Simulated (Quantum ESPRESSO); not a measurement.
Consider NdSb (P4/mmm).

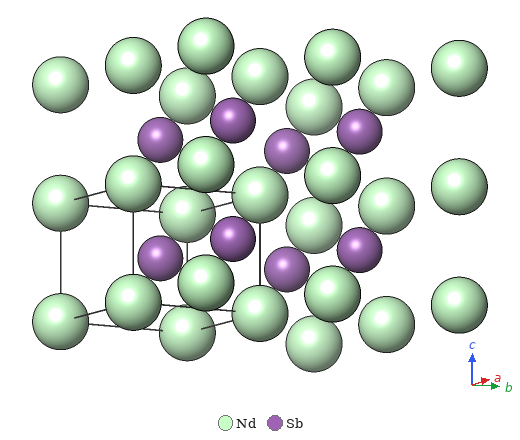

The structure (neodymium light green, antimony purple). 2×2×2 cells are drawn. Some periodic images of atoms are drawn too.

```xyz
2
Lattice="3.8060 0.0000 0.0000 0.0000 3.8060 0.0000 0.0000 0.0000 3.1230" Properties=species:S:1:pos:R:3 pbc="T T T"
Nd    0.0000    0.0000    0.0000
Sb    1.9030    1.9030    1.5615
```

Absorber: atom 2, with 8 Nd at 3.11 Å and 2 Sb at 3.12 Å (10-fold, site symmetry 4/mmm). Method: Quantum ESPRESSO XSpectra, PBE, excited-electron core hole (neutral cell), 8-atom cell with 6.2 Å between holes, 5×5×5 k points, dipole transitions, Lorentzian half width 4.58 eV (not a setting of the program: the run's 0.4 eV curve was folded afterwards with a further Lorentzian), without spin-orbit coupling.

**Question.** What does the Sb K edge look like?

Main maxima up to 30 eV above the zero (height): 7.3 eV (1.08). A K edge sees empty p states on the absorber. 

The Sb K spectrum (energy from the energy zero of the input (xe0, at the border of filled and empty states); intensity scaled to a mean of 1 over the first 20 eV; folded afterwards to Lorentzian half width 4.58 eV; the points at xe0, where the cut of filled states can leave a spike, are interpolated; polarised curves are means over the symmetry-equivalent atoms):

```
E (eV)  isotropic  ε ⊥ c  ε ∥ c
  -2.0       0.46   0.38   0.61
  -0.5       0.58   0.48   0.78
   1.0       0.72   0.62   0.93
   2.5       0.86   0.77   1.03
   4.0       0.97   0.91   1.08
   5.5       1.05   1.02   1.10
   7.0       1.08   1.08   1.08
   8.5       1.07   1.09   1.04
  10.0       1.05   1.08   1.00
  11.5       1.04   1.06   0.99
  13.0       1.04   1.05   1.00
  14.5       1.04   1.05   1.02
  16.0       1.05   1.04   1.05
  17.5       1.05   1.04   1.08
  19.0       1.05   1.02   1.09
  20.5       1.04   1.01   1.10
  22.0       1.03   1.00   1.09
  23.5       1.01   0.99   1.06
  25.0       1.00   0.99   1.04
  26.5       1.00   0.99   1.02
  28.0       1.00   1.00   1.00
  29.5       1.00   1.00   0.98
  31.0       0.99   1.00   0.97
```

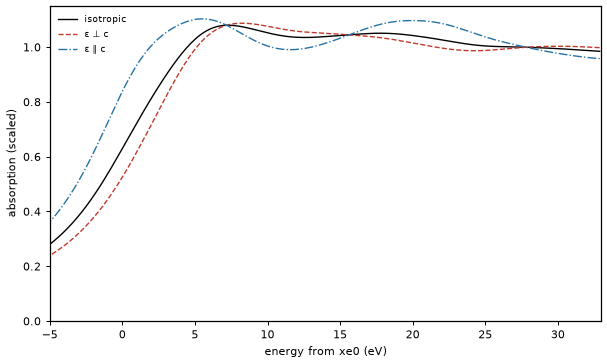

The Sb K edge.

The run has no spin polarisation, although Nd can carry a moment. Lanthanide 4f electrons are frozen in the core. The holes are only 6.2 Å apart, so the shape is probably not converged with cell size; no larger cell was run here. Lifetime broadening is put in by hand, and intensities beyond about 20 eV depend on it and on the partial waves. The structure is a published determination, not relaxed.

Measured cost of the runs behind these results (PBE, NdSb, cutoff 40 Ry), all on 4 MPI ranks of AMD EPYC 9R14 (Zen 4), shared host:

| program | run | atoms | k-mesh | core hole | wall time |
| --- | --- | --- | --- | --- | --- |
| Quantum ESPRESSO's pw.x | SCF | 2 | 7×7×9 | – | 4.6 s |
| Quantum ESPRESSO's pw.x | SCF | 8 | 5×5×5 | XCH | 29 s |
| Quantum ESPRESSO's xspectra.x | absorption spectrum | 8 | 5×5×5 | XCH | 2.3 min |

Each time is that of one step. Some steps read the files of earlier runs, which need not all be listed here.

[Banner, clock and machine lines of the logs are left out without a mark of their own.]

[Logs are printed without paths, hosts, clocks, repeated set-up lines and the standing remarks that a program may print on its own settings, such as how far it seeks lower states.]

[Hosts, paths, dates, database ids (printed as entryN), source tags and the programs' standing remarks are cut or masked in the printed files.]

[Lists of maxima count a maximum above −3 eV only where it reaches 4 % of the highest in the window and stands out from its surroundings by 2 % of it (1.5 % where it reaches 55 %); shoulders and weaker maxima are passed over, and of the rest the first, up to two pre-edge ones and the few strongest are named.]

[This study's Quantum ESPRESSO runs used version 7.5.]
